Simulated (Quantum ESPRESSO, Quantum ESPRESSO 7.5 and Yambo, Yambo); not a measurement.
**SnS2 (P-3m1): G0W0 with Yambo, start to end**

Wanted: ground state, empty states, screening and self-energy for SnS2 (P-3m1).

Calculated with Quantum ESPRESSO 7.5 and Yambo 5.3.0; PBE and many-body steps on it, plane waves.

## 1. Set-up

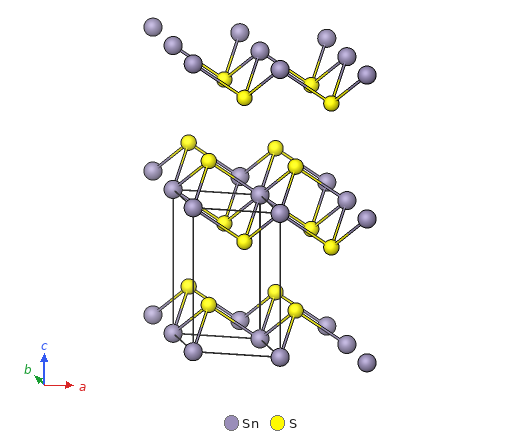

Start, viewed slightly off an axis; tin purple, sulfur yellow. 2×2×2 cells are drawn. Bonds to atoms that aren't drawn are left out. Some periodic images of atoms are drawn too.

Structure file:

```cif
data_structure
_symmetry_space_group_name_H-M 'P 1'
_symmetry_Int_Tables_number 1
_cell_length_a 3.6456
_cell_length_b 3.6456
_cell_length_c 5.8934
_cell_angle_alpha 90.000
_cell_angle_beta 90.000
_cell_angle_gamma 120.000
_cell_volume 67.83
loop_
_atom_site_label
_atom_site_type_symbol
_atom_site_fract_x
_atom_site_fract_y
_atom_site_fract_z
_atom_site_occupancy
Sn1 Sn 0.00000 0.00000 0.00000 1
S2 S 0.33333 0.66667 0.25275 1
S3 S 0.66667 0.33333 0.74725 1
```

Geometry: measured lattice (from a paper); atoms relaxed with PBE; the structure entry is the Materials Project's. The runs that relaxed it are not among those shown.

## 2. Ground state

This step: Quantum ESPRESSO 7.5; DFT, PBE, plane waves, norm-conserving pseudopotentials.

The ground-state density comes first.

Input file pw.in:

```
&control
  calculation = 'scf'
  prefix = 'x'
  outdir = 'o'
  pseudo_dir = 'pseudo'
/
&system
  ibrav = 0
  nat = 3
  ntyp = 2
  ecutwfc = 84.0
  nbnd = 22
  force_symmorphic = .true.
/
&electrons
  conv_thr = 1e-10
  electron_maxstep = 80
  mixing_beta = 0.5
/
ATOMIC_SPECIES
  Sn 118.71 Sn.upf
  S 32.06 S.upf
CELL_PARAMETERS angstrom
  3.6455998776 0.0000000284 0.0000000000
  -1.8227999634 3.1571820918 0.0000000000
  0.0000000000 0.0000000000 5.8934000000
ATOMIC_POSITIONS crystal
  Sn 0.0000000000 0.0000000000 0.0000000000
  S 0.3333333333 0.6666666667 0.2527495428
  S 0.6666666667 0.3333333333 0.7472504572
K_POINTS automatic
  6 6 4 0 0 0
```

Run with:

```
$ OMP_NUM_THREADS=1 mpirun -n 8 pw.x -nk 8 -in pw.in > pw.out
```

The program printed:

```text
Program PWSCF v.7.5 starts

     This program is part of the open-source Quantum ESPRESSO suite
     for quantum simulation of materials; please cite
         "P. Giannozzi et al., J. Phys.:Condens. Matter 21 395502 (2009);
         "P. Giannozzi et al., J. Phys.:Condens. Matter 29 465901 (2017);
         "P. Giannozzi et al., J. Chem. Phys. 152 154105 (2020);
     in publications or presentations arising from this work. More details at
     Message from routine setup:
     using ibrav=0 with symmetry is DISCOURAGED, use correct ibrav instead

     G-vector sticks info

     bravais-lattice index     =            0
     lattice parameter (alat)  =       6.8892  a.u.
     unit-cell volume          =     457.7530 (a.u.)^3
     number of atoms/cell      =            3
     number of atomic types    =            2
     number of electrons       =        34.00
     number of Kohn-Sham states=           22
     kinetic-energy cutoff     =      84.0000  Ry
     charge density cutoff     =     336.0000  Ry
     scf convergence threshold =      1.0E-10
     mixing beta               =       0.5000
     number of iterations used =            8  plain     mixing
     Exchange-correlation= PBE
                           (   1   4   3   4   0   0   0)

     celldm(1)=   6.889185  celldm(2)=   0.000000  celldm(3)=   0.000000
     celldm(4)=   0.000000  celldm(5)=   0.000000  celldm(6)=   0.000000

     crystal axes: (cart. coord. in units of alat)
               a(1) = (   1.000000   0.000000   0.000000 )
               a(2) = (  -0.500000   0.866025   0.000000 )
               a(3) = (   0.000000   0.000000   1.616579 )

     reciprocal axes: (cart. coord. in units 2 pi/alat)
               b(1) = (  1.000000  0.577350 -0.000000 )
               b(2) = ( -0.000000  1.154701  0.000000 )
               b(3) = (  0.000000 -0.000000  0.618590 )
     Pseudo is Norm-conserving + core correction, Zval = 22.0
     Generated using ONCVPSP code by D. R. Hamann
     Using radial grid of 1628 points,  6 beta functions with:
     Pseudo is Norm-conserving + core correction, Zval =  6.0
     Generated using ONCVPSP code by D. R. Hamann
     Using radial grid of 1146 points,  6 beta functions with:
     Sn               22.00   118.71000     Sn( 1.00)
     S                 6.00    32.06000     S ( 1.00)

     12 Sym. Ops., with inversion, found

   Cartesian axes

     site n.     atom                  positions (alat units)
         1        Sn     tau(   1) = (   0.0000000   0.0000000   0.0000000  )
         2        S      tau(   2) = (  -0.0000000   0.5773503   0.4085896  )
         3        S      tau(   3) = (   0.5000000   0.2886751   1.2079894  )

     number of k points=    24
                       cart. coord. in units 2pi/alat
        k(    1) = (   0.0000000   0.0000000   0.0000000), wk =   0.0138889
        k(    2) = (   0.0000000   0.0000000   0.1546476), wk =   0.0277778
        k(    3) = (   0.0000000   0.0000000  -0.3092951), wk =   0.0138889
        k(    4) = (  -0.0000000   0.1924501   0.0000000), wk =   0.0833333
        k(    5) = (  -0.0000000   0.1924501   0.1546476), wk =   0.0833333
        k(    6) = (  -0.0000000   0.1924501  -0.3092951), wk =   0.0833333
        k(    7) = (  -0.0000000   0.3849002   0.0000000), wk =   0.0833333
        k(    8) = (  -0.0000000   0.3849002   0.1546476), wk =   0.0833333
        k(    9) = (  -0.0000000   0.3849002  -0.3092951), wk =   0.0833333
        k(   10) = (   0.0000000  -0.5773503   0.0000000), wk =   0.0416667
     [... 12 further rows ...]
        k(   23) = (  -0.0000000   0.3849002  -0.1546476), wk =   0.0833333
        k(   24) = (  -0.1666667   0.4811252  -0.1546476), wk =   0.1666667

     Dense  grid:    47651 G-vectors     FFT dimensions: (  45,  45,  72)

     Initial potential from superposition of free atoms

     starting charge      33.9984, renormalised to      34.0000
     Starting wfcs are   21 randomized atomic wfcs +    1 random wfcs

     per-process dynamical memory:    42.6 Mb

     Self-consistent Calculation

     iteration #  1     ecut=    84.00 Ry     beta= 0.50

     Threshold (ethr) on eigenvalues was too large:
     Diagonalizing with lowered threshold

     total energy              =    -487.33150455 Ry
     estimated scf accuracy    <       0.13115617 Ry

     iteration #  2     ecut=    84.00 Ry     beta= 0.50

     total energy              =    -487.35765749 Ry
     estimated scf accuracy    <       0.02973704 Ry

     iteration #  3     ecut=    84.00 Ry     beta= 0.50

     total energy              =    -487.36422114 Ry
     estimated scf accuracy    <       0.00338106 Ry

     iteration #  4     ecut=    84.00 Ry     beta= 0.50

     total energy              =    -487.36459091 Ry
     estimated scf accuracy    <       0.00036696 Ry

     iteration #  5     ecut=    84.00 Ry     beta= 0.50

     total energy              =    -487.36460788 Ry
     estimated scf accuracy    <       0.00001711 Ry

     iteration #  6     ecut=    84.00 Ry     beta= 0.50

     total energy              =    -487.36461205 Ry
     estimated scf accuracy    <       0.00000107 Ry

     iteration #  7     ecut=    84.00 Ry     beta= 0.50

     total energy              =    -487.36461233 Ry
     estimated scf accuracy    <       0.00000014 Ry

     iteration #  8     ecut=    84.00 Ry     beta= 0.50

     total energy              =    -487.36461235 Ry
     estimated scf accuracy    <       0.00000002 Ry

     iteration #  9     ecut=    84.00 Ry     beta= 0.50

     total energy              =    -487.36461236 Ry
     estimated scf accuracy    <          3.7E-09 Ry

     iteration # 10     ecut=    84.00 Ry     beta= 0.50

     End of self-consistent calculation

          k = 0.0000 0.0000 0.0000 (  5931 PWs)   bands (ev):

  -121.4968 -77.2761 -77.2761 -77.2676 -13.5095 -13.5095 -13.4680 -13.4415
   -13.4415  -6.3001  -4.2810   1.7480   6.8768   6.8768   7.1263   7.1263
     7.4434   9.3638  11.1720  12.9221  12.9221  16.3132

          k = 0.0000 0.0000 0.1546 (  5918 PWs)   bands (ev):

  -121.4968 -77.2761 -77.2761 -77.2676 -13.5091 -13.5091 -13.4682 -13.4414
   -13.4414  -6.2163  -4.4701   2.2160   6.4233   6.8202   6.8202   7.2083
     7.2083  10.0824  11.2099  12.7848  12.7848  16.2688

          k = 0.0000 0.0000-0.3093 (  5936 PWs)   bands (ev):

  -121.4968 -77.2761 -77.2761 -77.2676 -13.5095 -13.5095 -13.4677 -13.4416
   -13.4416  -6.1161  -4.6681   2.8389   5.4863   6.7814   6.7814   7.2731
     7.2731  10.5721  11.2348  12.6562  12.6562  16.0726

          k =-0.0000 0.1925 0.0000 (  5917 PWs)   bands (ev):

     [... further k-points ...]

     highest occupied, lowest unoccupied level (ev):     7.4434    8.8877

!    total energy              =    -487.36461236 Ry
     estimated scf accuracy    <          7.1E-11 Ry

     The total energy is the sum of the following terms:
     one-electron contribution =    -397.72610298 Ry
     hartree contribution      =     200.47250250 Ry
     xc contribution           =     -66.80196615 Ry
     ewald contribution        =    -223.30904573 Ry

     convergence has been achieved in  10 iterations

     XML data file, charge density, pseudopotentials, collected wavefunctions

=------------------------------------------------------------------------------=
   JOB DONE.
=------------------------------------------------------------------------------=
```

Elapsed: 10 s, on 8 MPI ranks of Arm Neoverse V1, shared host; peak memory 0.65 GiB.

This step gave:

```
total energy               : -6630.9334 eV
gap                        : 1.444 eV
k of the valence top       : 0, 0, 0
k of the conduction bottom : 0, -0.5, 0.25
least direct gap           : 1.885 eV
```

The gap is indirect, with the least direct gap 0.44 eV higher.

## 3. Bands along the symmetry lines

The cheap functional maps the bands first; the places of the edges decide which points the dearer methods must see.

Input file pw.in:

```
&control
  calculation = 'bands'
  prefix = 'x'
  outdir = 'o'
  pseudo_dir = 'pseudo'
/
&system
  ibrav = 0
  nat = 3
  ntyp = 2
  ecutwfc = 84.0
  nbnd = 23
  force_symmorphic = .true.
/
&electrons
  conv_thr = 1e-9
  electron_maxstep = 80
  diago_full_acc = .true.
  diago_thr_init = 5e-6
/
ATOMIC_SPECIES
  Sn 118.71 Sn.upf
  S 32.06 S.upf
CELL_PARAMETERS angstrom
  3.6455998776 0.0000000284 0.0000000000
  -1.8227999634 3.1571820918 0.0000000000
  0.0000000000 0.0000000000 5.8934000000
ATOMIC_POSITIONS crystal
  Sn 0.0000000000 0.0000000000 0.0000000000
  S 0.3333333333 0.6666666667 0.2527495428
  S 0.6666666667 0.3333333333 0.7472504572
K_POINTS crystal
  75
  0.00000000 0.00000000 0.00000000 1
  0.06250000 -0.00000000 0.00000000 1
  0.12500000 -0.00000001 0.00000000 1
  0.18750000 -0.00000001 0.00000000 1
  0.25000001 -0.00000001 0.00000000 1
  0.31250001 -0.00000001 0.00000000 1
  0.37500001 -0.00000002 0.00000000 1
  0.43750001 -0.00000002 0.00000000 1
  0.50000001 -0.00000002 0.00000000 1
  0.47916668 0.04166665 0.00000000 1
  0.45833334 0.08333331 0.00000000 1
  0.43750001 0.12499998 0.00000000 1
  0.41666667 0.16666665 0.00000000 1
  0.39583334 0.20833331 0.00000000 1
  0.37500001 0.24999998 0.00000000 1
  0.35416667 0.29166664 0.00000000 1
  0.33333334 0.33333331 0.00000000 1
  0.29166667 0.29166665 0.00000000 1
  0.25000000 0.24999998 0.00000000 1
  0.20833334 0.20833332 0.00000000 1
  0.16666667 0.16666665 0.00000000 1
  0.12500000 0.12499999 0.00000000 1
  0.08333334 0.08333333 0.00000000 1
  0.04166667 0.04166666 0.00000000 1
  0.00000000 0.00000000 0.00000000 1
  0.00000000 0.00000000 0.06250000 1
  0.00000000 0.00000000 0.12500000 1
  0.00000000 0.00000000 0.18750000 1
  0.00000000 0.00000000 0.25000000 1
  0.00000000 0.00000000 0.31250000 1
  0.00000000 0.00000000 0.37500000 1
  0.00000000 0.00000000 0.43750000 1
  0.00000000 0.00000000 0.50000000 1
  0.06250000 -0.00000000 0.50000000 1
  0.12500000 -0.00000001 0.50000000 1
  0.18750000 -0.00000001 0.50000000 1
  0.25000001 -0.00000001 0.50000000 1
  0.31250001 -0.00000001 0.50000000 1
  0.37500001 -0.00000002 0.50000000 1
  0.43750001 -0.00000002 0.50000000 1
  0.50000001 -0.00000002 0.50000000 1
  0.47916668 0.04166665 0.50000000 1
  0.45833334 0.08333331 0.50000000 1
  0.43750001 0.12499998 0.50000000 1
  0.41666667 0.16666665 0.50000000 1
  0.39583334 0.20833331 0.50000000 1
  0.37500001 0.24999998 0.50000000 1
  0.35416667 0.29166664 0.50000000 1
  0.33333334 0.33333331 0.50000000 1
  0.29166667 0.29166665 0.50000000 1
  0.25000000 0.24999998 0.50000000 1
  0.20833334 0.20833332 0.50000000 1
  0.16666667 0.16666665 0.50000000 1
  0.12500000 0.12499999 0.50000000 1
  0.08333334 0.08333333 0.50000000 1
  0.04166667 0.04166666 0.50000000 1
  0.00000000 0.00000000 0.50000000 1
  0.50000001 -0.00000002 0.50000000 1
  0.50000001 -0.00000002 0.43750000 1
  0.50000001 -0.00000002 0.37500000 1
  0.50000001 -0.00000002 0.31250000 1
  0.50000001 -0.00000002 0.25000000 1
  0.50000001 -0.00000002 0.18750000 1
  0.50000001 -0.00000002 0.12500000 1
  0.50000001 -0.00000002 0.06250000 1
  0.50000001 -0.00000002 0.00000000 1
  0.33333334 0.33333331 0.50000000 1
  0.33333334 0.33333331 0.43750000 1
  0.33333334 0.33333331 0.37500000 1
  0.33333334 0.33333331 0.31250000 1
  0.33333334 0.33333331 0.25000000 1
  0.33333334 0.33333331 0.18750000 1
  0.33333334 0.33333331 0.12500000 1
  0.33333334 0.33333331 0.06250000 1
  0.33333334 0.33333331 0.00000000 1
```

The program printed:

```text
[banner, memory and clock lines left out]
Program PWSCF v.7.5 starts

     Atomic positions and unit cell read from directory:
     o/x.save/

     Message from routine setup:
     using ibrav=0 with symmetry is DISCOURAGED, use correct ibrav instead

     G-vector sticks info

     bravais-lattice index     =            0
     lattice parameter (alat)  =       6.8892  a.u.
     unit-cell volume          =     457.7530 (a.u.)^3
     number of atoms/cell      =            3
     number of atomic types    =            2
     number of electrons       =        34.00
     number of Kohn-Sham states=           23
     kinetic-energy cutoff     =      84.0000  Ry
     charge density cutoff     =     336.0000  Ry
     Exchange-correlation= PBE
                           (   1   4   3   4   0   0   0)

     celldm(1)=   6.889185  celldm(2)=   0.000000  celldm(3)=   0.000000
     celldm(4)=   0.000000  celldm(5)=   0.000000  celldm(6)=   0.000000

     crystal axes: (cart. coord. in units of alat)
               a(1) = (   1.000000   0.000000   0.000000 )
               a(2) = (  -0.500000   0.866025   0.000000 )
               a(3) = (   0.000000   0.000000   1.616579 )

     reciprocal axes: (cart. coord. in units 2 pi/alat)
               b(1) = (  1.000000  0.577350 -0.000000 )
               b(2) = ( -0.000000  1.154701  0.000000 )
               b(3) = (  0.000000 -0.000000  0.618590 )
     Pseudo is Norm-conserving + core correction, Zval = 22.0
     Generated using ONCVPSP code by D. R. Hamann
     Using radial grid of 1628 points,  6 beta functions with:
     Pseudo is Norm-conserving + core correction, Zval =  6.0
     Generated using ONCVPSP code by D. R. Hamann
     Using radial grid of 1146 points,  6 beta functions with:
     Sn               22.00   118.71000     Sn( 1.00)
     S                 6.00    32.06000     S ( 1.00)

     12 Sym. Ops., with inversion, found

   Cartesian axes

     site n.     atom                  positions (alat units)
         1        Sn     tau(   1) = (   0.0000000   0.0000000   0.0000000  )
         2        S      tau(   2) = (  -0.0000000   0.5773503   0.4085896  )
         3        S      tau(   3) = (   0.5000000   0.2886751   1.2079894  )

     number of k points=    75
                       cart. coord. in units 2pi/alat
        k(    1) = (   0.0000000   0.0000000   0.0000000), wk =   0.0266667
        k(    2) = (   0.0625000   0.0360844   0.0000000), wk =   0.0266667
        k(    3) = (   0.1250000   0.0721688   0.0000000), wk =   0.0266667
[...]
[... 63 further rows ...]
        k(   74) = (   0.3333333   0.5773502   0.0386619), wk =   0.0266667
        k(   75) = (   0.3333333   0.5773502   0.0000000), wk =   0.0266667

     Dense  grid:    47651 G-vectors     FFT dimensions: (  45,  45,  72)

     The potential is recalculated from file :
     o/x.save/charge-density

     Starting wfcs are   21 randomized atomic wfcs +    2 random wfcs

     Band Structure Calculation

     End of band structure calculation

          k = 0.0000 0.0000 0.0000 (  5931 PWs)   bands (ev):

  -121.4968 -77.2761 -77.2761 -77.2675 -13.5095 -13.5095 -13.4680 -13.4415
   -13.4415  -6.3001  -4.2810   1.7480   6.8768   6.8768   7.1263   7.1263
     7.4434   9.3638  11.1719  12.9221  12.9221  16.3131  16.9771

          k = 0.0625 0.0361 0.0000 (  5893 PWs)   bands (ev):

  -121.4967 -77.2761 -77.2761 -77.2675 -13.5113 -13.5067 -13.4661 -13.4428
[...]
7.4582   9.6523  11.4161  12.7780  13.0037  16.4005  16.5984

          k = 0.1250 0.0722 0.0000 (  5915 PWs)   bands (ev):

[...]
7.4461  10.1428  11.8515  12.6629  13.2104  15.8055  16.5616

[...]
k = 0.3333 0.5774 0.0387 (  5985 PWs)   bands (ev):

[...]
6.0614   9.4245  14.2279  14.2279  15.1249  15.4295  16.5087

          k = 0.3333 0.5774 0.0000 (  6000 PWs)   bands (ev):

  -121.4968 -77.2766 -77.2766 -77.2675 -13.5291 -13.5291 -13.4445 -13.4445
   -13.4175  -3.8474  -3.8474   0.3460   3.9509   3.9509   4.2829   6.0157
     6.0157   9.3883  14.3028  14.3028  15.1528  15.4075  16.4704

     XML data file, pseudopotentials, collected wavefunctions
```

Wall time 8.2 s (8 MPI ranks); peak memory 0.56 GiB; 65 s of CPU time.

Numbers from this step:

```yaml
gap: 1.368 eV
k_of_the_valence_top: 0.0833, 0.0833, 0
k_of_the_conduction_bottom: 0.5, 0, 0.3125
least_direct_gap: 1.885 eV
```

The gap is 1.368 eV, −0.076 eV from the run before at this level.

Electronic bands along the path, in eV, zero at the top of the highest filled band:

| point | band 14 | band 15 | band 16 | band 17 | band 18 | band 19 | band 20 | band 21 |
| --- | --- | --- | --- | --- | --- | --- | --- | --- |
| Γ | -0.60 | -0.35 | -0.35 | -0.03 | 1.89 | 3.70 | 5.45 | 5.45 |
| M | -2.78 | -2.49 | -1.09 | -0.29 | 1.70 | 4.45 | 5.87 | 6.03 |
| K | -3.52 | -3.19 | -1.46 | -1.46 | 1.91 | 6.83 | 6.83 | 7.68 |
| Γ | -0.60 | -0.35 | -0.35 | -0.03 | 1.89 | 3.70 | 5.45 | 5.45 |
| A | -0.69 | -0.69 | -0.20 | -0.20 | 3.10 | 3.76 | 5.18 | 5.18 |
| L | -2.31 | -1.83 | -0.76 | -0.66 | 1.43 | 4.64 | 5.46 | 6.34 |
| H | -4.06 | -3.58 | -0.37 | -0.37 | 2.96 | 5.24 | 5.24 | 6.98 |
| A | -0.69 | -0.69 | -0.20 | -0.20 | 3.10 | 3.76 | 5.18 | 5.18 |
| jump to L | -2.31 | -1.83 | -0.76 | -0.66 | 1.43 | 4.64 | 5.46 | 6.34 |
| M | -2.78 | -2.49 | -1.09 | -0.29 | 1.70 | 4.45 | 5.87 | 6.03 |
| jump to H | -4.06 | -3.58 | -0.37 | -0.37 | 2.96 | 5.24 | 5.24 | 6.98 |
| K | -3.52 | -3.19 | -1.46 | -1.46 | 1.91 | 6.83 | 6.83 | 7.68 |

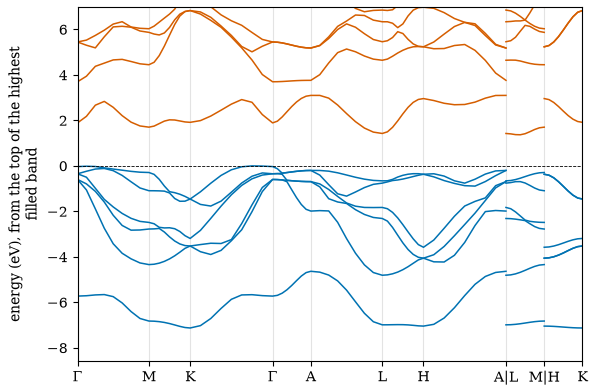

Electronic bands along the path; lines of filled and empty bands in two colours.

(Continued in part 2 of 3.)

[Paths, hosts, dates, memory and timing lines, banners, echoed tables and standing remarks are left out of the program output.]

[Logs are printed without paths, hosts, clocks, repeated set-up lines and the standing remarks that a program may print on its own settings, such as how far it seeks lower states.]

[Runs of the session that timed out or met a known fault of the program may be left out.]

[Hosts, paths, dates, database ids (printed as entryN), source tags and the programs' standing remarks are cut or masked in the printed files.]
